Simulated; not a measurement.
```
CELL_PARAMETERS angstrom
8.86361 0.00000 0.00000
0.00000 4.47800 0.00000
-5.75661 0.00000 8.39339
ATOMIC_POSITIONS crystal
Ag 0.50000 0.51820 0.75000
Ag 0.50000 0.48180 0.25000
Te 0.70140 0.02780 0.20110
Te 0.29860 0.02780 0.29890
Te 0.29860 0.97220 0.79890
Te 0.70140 0.97220 0.70110
Te 0.19110 0.40450 0.45450
Te 0.80890 0.40450 0.04550
Te 0.80890 0.59550 0.54550
Te 0.19110 0.59550 0.95450
Au 0.00000 0.00000 0.50000
Au 0.00000 0.00000 0.00000
```

Space group P2/c; the calculation finds a residual pressure of about 3 GPa at this fixed cell.

Computed with DFT PBE, scalar-relativistic, plane waves, PAW.

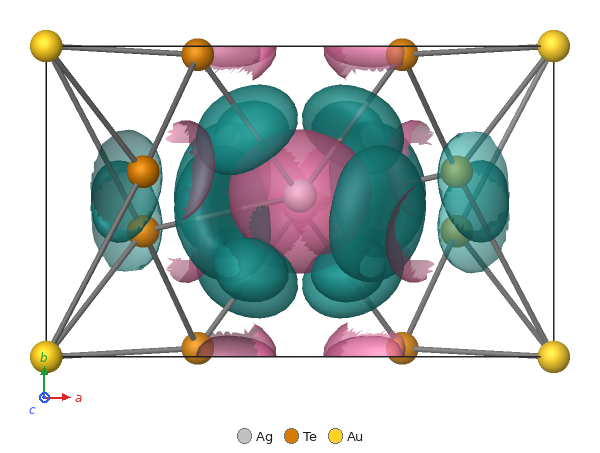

AgTe4Au. Density of the crystal less the densities of its Ag sublattice and of the rest (Te and Au), each computed alone with the atoms in place (the rest with spin, the Ag sublattice without): teal surfaces at +0.015 and pink ones at −0.015 e/Å³, in the conventional cell seen along the c axis (the regions close to the nuclei are left out). Cores are masked to 0.9 Å (Ag), 0.9 Å (Te) and 0.9 Å (Au).

In a PAW calculation such maps are meaningful between the atoms, not at the nuclei.

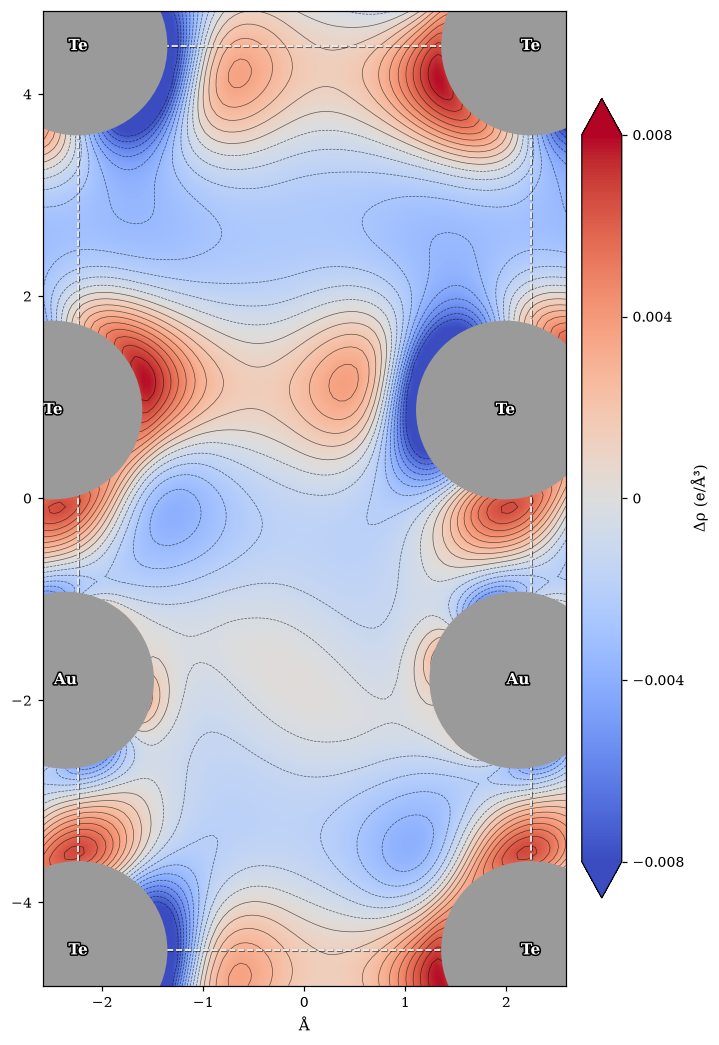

Second picture: a map on the (101̄) plane of the conventional cell, with grey discs over the atomic cores.

What does the difference density show?

Answer. Over the whole cell, outside the masked cores, the largest gain, 0.06 e/Å³, lies 1.3 Å from a tellurium nucleus and 1.4 Å from a silver one (the plane drawn doesn't reach it), and the largest loss lies at the edge of the masked core of Ag.
- About 0.5 e is rearranged for each Ag atom.
- By Bader's partition Ag carries +0.04 e, so little net charge passes.

How much energy binds the Ag sublattice to the rest, with both frozen?

Answer. E(crystal) − E(Ag sublattice) − E(rest) is −3.1 eV for each Ag atom (negative: bound). The references are the frozen sublattices, not the elements, so this isn't a formation energy. A moment in a sublattice run without spin would make it less negative.

Run times: 96 s (whole crystal), 2.9 min (the rest) and 9.1 s (sublattice Ag), on 4 threads of Arm Neoverse N1, with other jobs on the host.
